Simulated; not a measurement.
**C₈H₁₂: single points with varied inputs**

How do the results and run time of C₈H₁₂ respond when the settings are drawn wide?

Program: an electronic-structure code, Gaussian basis. Level of theory: the settings change from run to run. These are calculated values, not measurements.

**1. The geometry**

An earlier PBE0-D4 in a triple-zeta def2 set relaxation fixed the geometry.

SMILES `C=CC1CC=CCC1`, 20 atoms, charge 0, spin multiplicity 1.

Atoms are counted from 1 here; the program's logs count them from 0.

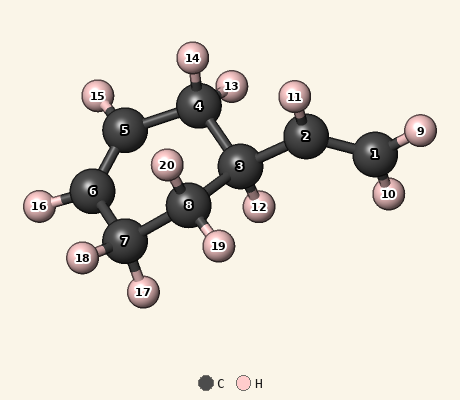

The geometry (carbon dark grey, hydrogen pink); atoms are numbered from 1 in the order of the file.

**2. wB97/6-31G***

This run has coordinates scaled by 1.05, the search for lower states set to off.

File in.yaml:

```yaml
crystal:
  periodic: [false, false, false]
  atoms:
    - {symbol: C, position_ang: [-1.139823, -2.268752, -1.973958]}
    - {symbol: C, position_ang: [-0.231621, -1.792480, -1.033335]}
    - {symbol: C, position_ang: [-0.230922, -0.350050, -0.422578]}
    - {symbol: C, position_ang: [1.116976, 0.437052, -0.802124]}
    - {symbol: C, position_ang: [1.293917, 1.761686, 0.022981]}
    - {symbol: C, position_ang: [0.549153, 2.064175, 1.162779]}
    - {symbol: C, position_ang: [-0.519912, 1.090004, 1.774674]}
    - {symbol: C, position_ang: [-0.400731, -0.385282, 1.173322]}
    - {symbol: H, position_ang: [-1.082280, -3.331816, -2.376176]}
    - {symbol: H, position_ang: [-1.976939, -1.607801, -2.377105]}
    - {symbol: H, position_ang: [0.595296, -2.488258, -0.655172]}
    - {symbol: H, position_ang: [-1.121733, 0.233243, -0.863167]}
    - {symbol: H, position_ang: [1.119335, 0.672996, -1.927463]}
    - {symbol: H, position_ang: [2.028320, -0.250648, -0.632632]}
    - {symbol: H, position_ang: [2.072485, 2.506825, -0.351645]}
    - {symbol: H, position_ang: [0.714844, 3.061124, 1.692004]}
    - {symbol: H, position_ang: [-1.576418, 1.511612, 1.584544]}
    - {symbol: H, position_ang: [-0.404707, 1.060135, 2.918626]}
    - {symbol: H, position_ang: [-1.320543, -1.010819, 1.456461]}
    - {symbol: H, position_ang: [0.515312, -0.912957, 1.629953]}
basis:
  gaussian: {orbitals: "6-31G*"}
hamiltonian: {xc: {name: wB97}}
scf: {lower_state_search: off}
output: {forces: true}
```

The run is started by

```
$ dft run in.yaml --threads 2 --pin off --events-out ev --progress --plain --max-ram 32768MiB --backend cpu
```

The log of the run, cut to the lines that bear on the results:

```text
Functional definition: wB97
  name "wB97"
  cite "Chai & Head-Gordon, J. Chem. Phys. 128, 084106 (2008) doi:10.1063/1.2834918"
  cite "Becke, J. Chem. Phys. 107, 8554 (1997) doi:10.1063/1.475007"
[...]
  # The coefficients of nought are those of the uniform gas.
[...]
      + integral(e_c_pw_opposite_spin*poly(b97_u_opposite, 1, cos1, cos2, cos3, cos4))
[...]
1848 factors; their error is unknown
584 factors; integrals over basis functions are off by at most 1.5e-5 eV
[...]
mean field -8488.32411059 eV, -311.9401574714 hartree, gradient 5.5e-6 eV, S^2 0.000000; 0 other end points of the search recorded, 0 dependent functions left out
[...]
reference -8488.32410153 eV, -311.9401571386 hartree; 30, 30 occupied and 114, 114 virtual orbitals, 1848 factors
Total energy: -8488.32410153 eV, -311.9401571386 hartree
Atom 0 at    -1.139823    -2.268752    -1.973958 Å, force     1.144726     0.717478     1.231479 eV/Å
Atom 1 at    -0.231621    -1.792480    -1.033335 Å, force    -0.996624    -0.565553    -1.056202 eV/Å
Atom 2 at    -0.230922    -0.350050    -0.422578 Å, force    -0.047680     0.151784     0.042316 eV/Å
Atom 3 at     1.116976     0.437052    -0.802124 Å, force     0.018185    -0.103696     0.004660 eV/Å
Atom 4 at     1.293917     1.761686     0.022981 Å, force    -1.036546     0.275290     1.403800 eV/Å
Atom 5 at     0.549153     2.064175     1.162779 Å, force     0.896992    -0.539589    -1.438598 eV/Å
Atom 6 at    -0.519912     1.090004     1.774674 Å, force    -0.038814     0.045490    -0.050930 eV/Å
Atom 7 at    -0.400731    -0.385282     1.173322 Å, force     0.152418     0.015842    -0.121038 eV/Å
Atom 8 at    -1.082280    -3.331816    -2.376176 Å, force    -0.050745     1.488470     0.589203 eV/Å
Atom 9 at    -1.976939    -1.607801    -2.377105 Å, force     1.180069    -0.898418     0.583263 eV/Å
Atom 10 at     0.595296    -2.488258    -0.655172 Å, force    -1.141743     0.952479    -0.526231 eV/Å
Atom 11 at    -1.121733     0.233243    -0.863167 Å, force     1.182633    -0.771684     0.585943 eV/Å
Atom 12 at     1.119335     0.672996    -1.927463 Å, force    -0.065861    -0.283801     1.515346 eV/Å
Atom 13 at     2.028320    -0.250648    -0.632632 Å, force    -1.232837     0.907220    -0.147575 eV/Å
Atom 14 at     2.072485     2.506825    -0.351645 Å, force    -1.090450    -1.035733     0.511924 eV/Å
Atom 15 at     0.714844     3.061124     1.692004 Å, force    -0.226885    -1.393623    -0.727228 eV/Å
Atom 16 at    -1.576418     1.511612     1.584544 Å, force     1.432254    -0.580902     0.177779 eV/Å
Atom 17 at    -0.404707     1.060135     2.918626 Å, force    -0.088569     0.001858    -1.544876 eV/Å
Atom 18 at    -1.320543    -1.010819     1.456461 Å, force     1.190503     0.876151    -0.406788 eV/Å
Atom 19 at     0.515312    -0.912957     1.629953 Å, force    -1.181028     0.740940    -0.626247 eV/Å
Dipole moment:    -0.002698     0.006836     0.033116 e Å
Checks for a lower state left out: stability, starts, cluster_reference, orbital_swaps, neighbouring_geometries, increment
```

Wall time 6 s (2 threads of AMD EPYC 7R13, shared host).

Largest force 1.828 eV/Å, dipole 0.16 D.

**3. BLYP/cc-pVTZ**

Set apart from the defaults: D4 dispersion, the search for lower states set to full.

File in.yaml:

```yaml
crystal:
  periodic: [false, false, false]
  atoms:
    - {symbol: C, position_ang: [-1.085545, -2.160716, -1.879960]}
    - {symbol: C, position_ang: [-0.220591, -1.707124, -0.984129]}
    - {symbol: C, position_ang: [-0.219925, -0.333381, -0.402456]}
    - {symbol: C, position_ang: [1.063787, 0.416240, -0.763927]}
    - {symbol: C, position_ang: [1.232302, 1.677796, 0.021887]}
    - {symbol: C, position_ang: [0.523002, 1.965881, 1.107409]}
    - {symbol: C, position_ang: [-0.495154, 1.038099, 1.690165]}
    - {symbol: C, position_ang: [-0.381649, -0.366935, 1.117450]}
    - {symbol: H, position_ang: [-1.030743, -3.173158, -2.263025]}
    - {symbol: H, position_ang: [-1.882799, -1.531239, -2.263909]}
    - {symbol: H, position_ang: [0.566949, -2.369769, -0.623973]}
    - {symbol: H, position_ang: [-1.068317, 0.222137, -0.822063]}
    - {symbol: H, position_ang: [1.066033, 0.640949, -1.835679]}
    - {symbol: H, position_ang: [1.931733, -0.238713, -0.602506]}
    - {symbol: H, position_ang: [1.973795, 2.387453, -0.334900]}
    - {symbol: H, position_ang: [0.680803, 2.915356, 1.611433]}
    - {symbol: H, position_ang: [-1.501350, 1.439630, 1.509090]}
    - {symbol: H, position_ang: [-0.385435, 1.009652, 2.779643]}
    - {symbol: H, position_ang: [-1.257660, -0.962684, 1.387106]}
    - {symbol: H, position_ang: [0.490774, -0.869483, 1.552336]}
basis:
  gaussian: {orbitals: cc-pVTZ}
hamiltonian: {xc: {name: BLYP}, dispersion: d4}
scf: {lower_state_search: full}
output: {forces: true}
```

The run is started by

```
$ dft run in.yaml --threads 2 --pin off --events-out ev --progress --plain --max-ram 32768MiB --backend cuda --devices 0, --max-vram 18GiB
```

The log of the run, cut to the lines that bear on the results:

```text
Functional definition: BLYP
  name "BLYP"
  cite "Becke, Phys. Rev. A 38, 3098 (1988) doi:10.1103/PhysRevA.38.3098"
  cite "Lee, Yang & Parr, Phys. Rev. B 37, 785 (1988) doi:10.1103/PhysRevB.37.785"
[...]
2032 factors; their error is unknown
[...]
mean field -8489.17342925 eV, -311.9713693567 hartree, gradient 1.1e-5 eV, S^2 0.000000; 0 other end points of the search recorded, 0 dependent functions left out
[...]
reference -8489.17390016 eV, -311.9713866620 hartree; 30, 30 occupied and 378, 378 virtual orbitals, 2032 factors
Total energy: -8490.29381089 eV, -312.0125426225 hartree
Atom 0 at    -1.085545    -2.160716    -1.879960 Å, force    -0.264705    -0.183785    -0.294557 eV/Å
Atom 1 at    -0.220591    -1.707124    -0.984129 Å, force     0.234146    -0.067482     0.165941 eV/Å
Atom 2 at    -0.219925    -0.333381    -0.402456 Å, force    -0.188301    -0.053868    -0.157229 eV/Å
[...]
Atom 10 at     0.566949    -2.369769    -0.623973 Å, force     0.102156    -0.070127     0.050514 eV/Å
Atom 11 at    -1.068317     0.222137    -0.822063 Å, force    -0.104405     0.070330    -0.051602 eV/Å
Atom 12 at     1.066033     0.640949    -1.835679 Å, force     0.018477     0.014814    -0.154289 eV/Å
Atom 13 at     1.931733    -0.238713    -0.602506 Å, force     0.125137    -0.096596    -0.000859 eV/Å
Atom 14 at     1.973795     2.387453    -0.334900 Å, force     0.102777     0.084124    -0.060312 eV/Å
Atom 15 at     0.680803     2.915356     1.611433 Å, force     0.008262     0.120987     0.079199 eV/Å
Atom 16 at    -1.501350     1.439630     1.509090 Å, force    -0.160890     0.051520    -0.004560 eV/Å
Atom 17 at    -0.385435     1.009652     2.779643 Å, force    -0.010870     0.003847     0.165283 eV/Å
Atom 18 at    -1.257660    -0.962684     1.387106 Å, force    -0.101934    -0.087869     0.046155 eV/Å
Atom 19 at     0.490774    -0.869483     1.552336 Å, force     0.098410    -0.077642     0.065998 eV/Å
Dipole moment:    -0.002107     0.014708     0.053149 e Å
```

Run time: 3.9 s. Hardware: 1 × H100 (card shared with other runs) with 2 threads of AMD EPYC 7R13, shared host.

Largest force 0.437 eV/Å, dipole 0.27 D.

**4. wB97X-V/aug-cc-pVTZ**

Options: finite nuclei.

Edit in.yaml of step 3 so:

```diff
@@ -24,5 +24,3 @@
 basis:
-  gaussian: {orbitals: cc-pVTZ}
-hamiltonian: {xc: {name: BLYP}, dispersion: d4}
-scf: {lower_state_search: full}
-output: {forces: true}
+  gaussian: {orbitals: aug-cc-pVTZ, nuclear_model: gaussian}
+hamiltonian: {xc: {name: wB97X-V}}
```

The command is unchanged.

The log of the run, cut to the lines that bear on the results:

```text
Functional definition: wB97X-V
  name "wB97X-V"
  cite "Mardirossian & Head-Gordon, Phys. Chem. Chem. Phys. 16, 9904 (2014) doi:10.1039/C3CP54374A"
  cite "Becke, J. Chem. Phys. 107, 8554 (1997) doi:10.1063/1.475007"
  cite "Vydrov & Van Voorhis, J. Chem. Phys. 133, 244103 (2010) doi:10.1063/1.3521275"
[...]
      + integral(e_c_pw_opposite_spin*poly(b97_u_opposite, cos0, cos1)) + vv10(b, c)
2344 factors; their error is unknown
960 factors; integrals over basis functions are off by at most 1.8e-5 eV
[...]
mean field -8491.66980311 eV, -312.0631094039 hartree, gradient 2.0e-5 eV, S^2 0.000000; 0 other end points of the search recorded, 0 dependent functions left out
reference -8491.66979895 eV, -312.0631092510 hartree; 30, 30 occupied and 614, 614 virtual orbitals, 2344 factors
Total energy: -8491.66979895 eV, -312.0631092510 hartree
```

It took 10 s on 1 × H100 (card shared with other runs) with 2 threads of AMD EPYC 7R13, shared host; peak host memory 1.3 GiB.

**5. wPBEh/def2-TZVP**

Set apart from the defaults: finite nuclei.

Edit in.yaml of step 4 so:

```diff
@@ -24,3 +24,3 @@
 basis:
-  gaussian: {orbitals: aug-cc-pVTZ, nuclear_model: gaussian}
-hamiltonian: {xc: {name: wB97X-V}}
+  gaussian: {orbitals: def2-TZVP, nuclear_model: gaussian}
+hamiltonian: {xc: {name: wPBEh}}
```

The command is unchanged.

The log of the run, cut to the lines that bear on the results:

```text
Functional definition: wPBEh
  name "wPBEh"
  cite "Heyd, Scuseria & Ernzerhof, J. Chem. Phys. 118, 8207 (2003) doi:10.1063/1.1564060"
  cite "Krukau, Vydrov, Izmaylov & Scuseria, J. Chem. Phys. 125, 224106 (2006) doi:10.1063/1.2404663"
  cite "Heyd & Scuseria, J. Chem. Phys. 120, 7274 (2004) doi:10.1063/1.1668634"
  cite "Ernzerhof & Perdew, J. Chem. Phys. 109, 3313 (1998) doi:10.1063/1.476928"
  cite "Perdew, Burke & Ernzerhof, Phys. Rev. Lett. 77, 3865 (1996) doi:10.1103/PhysRevLett.77.3865"
  parent pbe
[...]
1968 factors; their error is unknown
146 factors; integrals over basis functions are off by at most 2.6e-7 eV
[...]
mean field -8484.29375251 eV, -311.7920445438 hartree, gradient 1.9e-5 eV, S^2 0.000000; 0 other end points of the search recorded, 0 dependent functions left out
reference -8484.29380404 eV, -311.7920464376 hartree; 30, 30 occupied and 290, 290 virtual orbitals, 1968 factors
Total energy: -8484.29380404 eV, -311.7920464376 hartree
```

Wall time 4.2 s (1 × H100 (card shared with other runs) with 2 threads of AMD EPYC 7R13, shared host).

**6. r2SCAN/6-31G**

This run has coordinates scaled by 1.05, D4 dispersion.

File in.yaml:

```yaml
crystal:
  periodic: [false, false, false]
  atoms:
    - {symbol: C, position_ang: [-1.139823, -2.268752, -1.973958]}
    - {symbol: C, position_ang: [-0.231621, -1.792480, -1.033335]}
    - {symbol: C, position_ang: [-0.230922, -0.350050, -0.422578]}
    - {symbol: C, position_ang: [1.116976, 0.437052, -0.802124]}
    - {symbol: C, position_ang: [1.293917, 1.761686, 0.022981]}
    - {symbol: C, position_ang: [0.549153, 2.064175, 1.162779]}
    - {symbol: C, position_ang: [-0.519912, 1.090004, 1.774674]}
    - {symbol: C, position_ang: [-0.400731, -0.385282, 1.173322]}
    - {symbol: H, position_ang: [-1.082280, -3.331816, -2.376176]}
    - {symbol: H, position_ang: [-1.976939, -1.607801, -2.377105]}
    - {symbol: H, position_ang: [0.595296, -2.488258, -0.655172]}
    - {symbol: H, position_ang: [-1.121733, 0.233243, -0.863167]}
    - {symbol: H, position_ang: [1.119335, 0.672996, -1.927463]}
    - {symbol: H, position_ang: [2.028320, -0.250648, -0.632632]}
    - {symbol: H, position_ang: [2.072485, 2.506825, -0.351645]}
    - {symbol: H, position_ang: [0.714844, 3.061124, 1.692004]}
    - {symbol: H, position_ang: [-1.576418, 1.511612, 1.584544]}
    - {symbol: H, position_ang: [-0.404707, 1.060135, 2.918626]}
    - {symbol: H, position_ang: [-1.320543, -1.010819, 1.456461]}
    - {symbol: H, position_ang: [0.515312, -0.912957, 1.629953]}
basis:
  gaussian: {orbitals: 6-31G}
hamiltonian: {xc: {name: r2SCAN}, dispersion: d4}
```

The run is started by

```
$ dft run in.yaml --threads 2 --pin off --events-out ev --progress --plain --max-ram 32768MiB --backend cpu
```

The log of the run:

```text
Functional definition: r2SCAN
  name "r2SCAN"
  cite "Furness, Kaplan, Ning, Perdew & Sun, J. Phys. Chem. Lett. 11, 8208 (2020) doi:10.1021/acs.jpclett.0c02405"
  cite "Furness, Kaplan, Ning, Perdew & Sun, J. Phys. Chem. Lett. 11, 9248 (2020) doi:10.1021/acs.jpclett.0c03077"
  parent r2scan
  parameter k0 = 0.174
  parameter k1 = 0.065
  parameter a1 = 4.9479
  exchange = r2scan_x(k0 = k0, k1 = k1, a1 = a1)
  correlation = r2scan_c
1400 factors; integrals over basis functions are off by at most 2.3e-4 eV
mean field evaluation 1: about -8473.8476 eV, gradient 5.6e1 eV
mean field evaluation 2: about -8468.6294 eV, gradient 7.1e1 eV
mean field evaluation 4: about -8482.5661 eV, gradient 5.3e0 eV
mean field evaluation 8: about -8482.6096 eV, gradient 3.2e-1 eV
mean field evaluation 16: about -8482.6098 eV, gradient 5.2e-5 eV
mean field -8482.60984870 eV, -311.7301622204 hartree, gradient 5.2e-5 eV, S^2 0.000000; 0 other end points of the search recorded, 0 dependent functions left out
reference -8482.60985825 eV, -311.7301625711 hartree; 30, 30 occupied and 66, 66 virtual orbitals, 1400 factors
Total energy: -8482.74331202 eV, -311.7350669070 hartree
```

Run time: 3.4 s. Hardware: 2 threads of AMD EPYC 7R13, shared host.

**7. BHLYP/def2-SVP**

Options: D4 dispersion, the search for lower states set to full.

File in.yaml:

```yaml
crystal:
  periodic: [false, false, false]
  atoms:
    - {symbol: C, position_ang: [-1.085545, -2.160716, -1.879960]}
    - {symbol: C, position_ang: [-0.220591, -1.707124, -0.984129]}
    - {symbol: C, position_ang: [-0.219925, -0.333381, -0.402456]}
    - {symbol: C, position_ang: [1.063787, 0.416240, -0.763927]}
    - {symbol: C, position_ang: [1.232302, 1.677796, 0.021887]}
    - {symbol: C, position_ang: [0.523002, 1.965881, 1.107409]}
    - {symbol: C, position_ang: [-0.495154, 1.038099, 1.690165]}
    - {symbol: C, position_ang: [-0.381649, -0.366935, 1.117450]}
    - {symbol: H, position_ang: [-1.030743, -3.173158, -2.263025]}
    - {symbol: H, position_ang: [-1.882799, -1.531239, -2.263909]}
    - {symbol: H, position_ang: [0.566949, -2.369769, -0.623973]}
    - {symbol: H, position_ang: [-1.068317, 0.222137, -0.822063]}
    - {symbol: H, position_ang: [1.066033, 0.640949, -1.835679]}
    - {symbol: H, position_ang: [1.931733, -0.238713, -0.602506]}
    - {symbol: H, position_ang: [1.973795, 2.387453, -0.334900]}
    - {symbol: H, position_ang: [0.680803, 2.915356, 1.611433]}
    - {symbol: H, position_ang: [-1.501350, 1.439630, 1.509090]}
    - {symbol: H, position_ang: [-0.385435, 1.009652, 2.779643]}
    - {symbol: H, position_ang: [-1.257660, -0.962684, 1.387106]}
    - {symbol: H, position_ang: [0.490774, -0.869483, 1.552336]}
basis:
  gaussian: {orbitals: def2-SVP}
hamiltonian: {xc: {name: BHLYP}, dispersion: d4}
scf: {lower_state_search: full}
```

Launched as before.

The log of the run:

```text
Functional definition: BHLYP
  name "BHLYP"
  cite "Becke, J. Chem. Phys. 98, 1372 (1993) doi:10.1063/1.464304"
  cite "Becke, Phys. Rev. A 38, 3098 (1988) doi:10.1103/PhysRevA.38.3098"
  cite "Lee, Yang & Parr, Phys. Rev. B 37, 785 (1988) doi:10.1103/PhysRevB.37.785"
  parameter a = 0.5
  exchange = (1 - a)*b88_x + a*exact_x
  correlation = lyp_c
2088 factors; their error is unknown
mean field evaluation 1: about -8472.3345 eV, gradient 5.1e1 eV
mean field evaluation 2: about -8475.0330 eV, gradient 4.2e1 eV
mean field evaluation 4: about -8479.4177 eV, gradient 2.4e0 eV
mean field evaluation 8: about -8479.4347 eV, gradient 2.2e-2 eV
mean field evaluation 16: about -8479.4470 eV, gradient 4.2e-5 eV
mean field -8479.44698770 eV, -311.6139292222 hartree, gradient 4.2e-5 eV, S^2 0.000000; 0 other end points of the search recorded, 0 dependent functions left out
reference -8479.44718099 eV, -311.6139363258 hartree; 30, 30 occupied and 142, 142 virtual orbitals, 2088 factors
Total energy: -8480.01071719 eV, -311.6346458990 hartree
```

Run time: 3.8 s. Hardware: 2 threads of AMD EPYC 7R13, shared host.

**8. wPBEh/STO-3G**

This run has multiplicity 3, restricted open-shell orbitals, atoms shaken by 0.15 Å, the search for lower states set to off.

File in.yaml:

```yaml
crystal:
  periodic: [false, false, false]
  atoms:
    - {symbol: C, position_ang: [-1.139047, -1.995524, -1.826167]}
    - {symbol: C, position_ang: [0.031009, -1.649448, -0.927329]}
    - {symbol: C, position_ang: [-0.244233, -0.170870, -0.682752]}
    - {symbol: C, position_ang: [1.047643, 0.375547, -0.640927]}
    - {symbol: C, position_ang: [1.423408, 1.794631, 0.055523]}
    - {symbol: C, position_ang: [0.660505, 1.813367, 1.242635]}
    - {symbol: C, position_ang: [-0.403888, 0.700746, 1.758082]}
    - {symbol: C, position_ang: [-0.440238, -0.572249, 1.318302]}
    - {symbol: H, position_ang: [-1.111757, -3.159419, -2.546599]}
    - {symbol: H, position_ang: [-1.619532, -1.474919, -2.548772]}
    - {symbol: H, position_ang: [0.700535, -2.254064, -0.478807]}
    - {symbol: H, position_ang: [-1.170502, 0.364893, -0.940520]}
    - {symbol: H, position_ang: [1.079457, 0.627617, -2.145175]}
    - {symbol: H, position_ang: [2.024444, -0.323298, -0.868997]}
    - {symbol: H, position_ang: [1.910956, 2.223535, -0.412939]}
    - {symbol: H, position_ang: [0.794938, 2.911358, 1.547146]}
    - {symbol: H, position_ang: [-1.546860, 1.465009, 1.411592]}
    - {symbol: H, position_ang: [-0.497952, 1.037912, 2.858712]}
    - {symbol: H, position_ang: [-1.293174, -0.781624, 1.389287]}
    - {symbol: H, position_ang: [0.541566, -0.952643, 1.571246]}
basis:
  gaussian: {orbitals: STO-3G}
magnetization: {spin_polarized: false, initial_magnetization: 2}
hamiltonian: {xc: {name: wPBEh}}
scf: {lower_state_search: off}
output: {forces: true}
```

The command is unchanged.

The log of the run, cut to the lines that bear on the results:

```text
Functional definition: wPBEh
  name "wPBEh"
  cite "Heyd, Scuseria & Ernzerhof, J. Chem. Phys. 118, 8207 (2003) doi:10.1063/1.1564060"
  cite "Krukau, Vydrov, Izmaylov & Scuseria, J. Chem. Phys. 125, 224106 (2006) doi:10.1063/1.2404663"
  cite "Heyd & Scuseria, J. Chem. Phys. 120, 7274 (2004) doi:10.1063/1.1668634"
  cite "Ernzerhof & Perdew, J. Chem. Phys. 109, 3313 (1998) doi:10.1063/1.476928"
  cite "Perdew, Burke & Ernzerhof, Phys. Rev. Lett. 77, 3865 (1996) doi:10.1103/PhysRevLett.77.3865"
  parent pbe
[...]
741 factors; integrals over basis functions are off by at most 4.5e-5 eV
121 factors; integrals over basis functions are off by at most 1.9e-7 eV
[...]
mean field -8359.47831358 eV, -307.2051617660 hartree, gradient 1.2e-6 eV, S^2 2.000000; 0 other end points of the search recorded, 0 dependent functions left out
[...]
Atom 12 at     1.079457     0.627617    -2.145175 Å, force    -0.031520     0.007540     5.107529 eV/Å
Atom 13 at     2.024444    -0.323298    -0.868997 Å, force    -3.045697     1.303079     1.936573 eV/Å
Atom 14 at     1.910956     2.223535    -0.412939 Å, force    17.652107    16.668206   -15.664575 eV/Å
Atom 15 at     0.794938     2.911358     1.547146 Å, force    -1.302116    -1.876202     1.732430 eV/Å
Atom 16 at    -1.546860     1.465009     1.411592 Å, force     4.065484    -3.359197     0.940200 eV/Å
Atom 17 at    -0.497952     1.037912     2.858712 Å, force     0.443192    -1.708119    -0.921722 eV/Å
Atom 18 at    -1.293174    -0.781624     1.389287 Å, force   -14.947754    -6.841626     1.479797 eV/Å
Atom 19 at     0.541566    -0.952643     1.571246 Å, force    -0.529325    -2.244521    -0.048945 eV/Å
Dipole moment:    -0.008098     0.109120     0.078056 e Å
Checks for a lower state left out: stability, starts, cluster_reference, orbital_swaps, neighbouring_geometries, increment
```

It took 2.8 s on 2 threads of AMD EPYC 7R13, shared host.

Largest force 36.508 eV/Å, dipole 0.65 D.

(Part 1 of 2 ends here.)
